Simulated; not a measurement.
# Thermal expansion of Ge

Germanium (Ge), cubic, space group Fd3̄m (No. 227), a = 5.622 Å. Computed with LDA phonons from the program in the quasi-harmonic approximation.

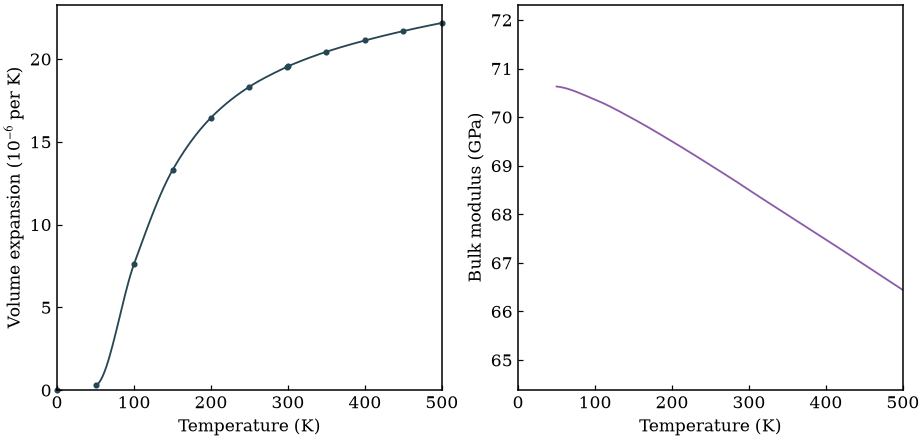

At 300 K the volume grows by 19.6 × 10⁻⁶ per kelvin, which is 6.5 × 10⁻⁶ for a length. The bulk modulus falls from 71 GPa near 0 K to 66 GPa at 500 K. The quasi-harmonic approximation behind this lets the phonons depend on the volume and on nothing else, which fails near melting.

Run time: 25 min on 8 threads of Arm Neoverse V1, shared host (DFPT phonons and thermal expansion, LDA, Ge, 2 atoms, k-mesh 16×16×16, cutoff 487.2 eV, q-mesh 4×4×4).
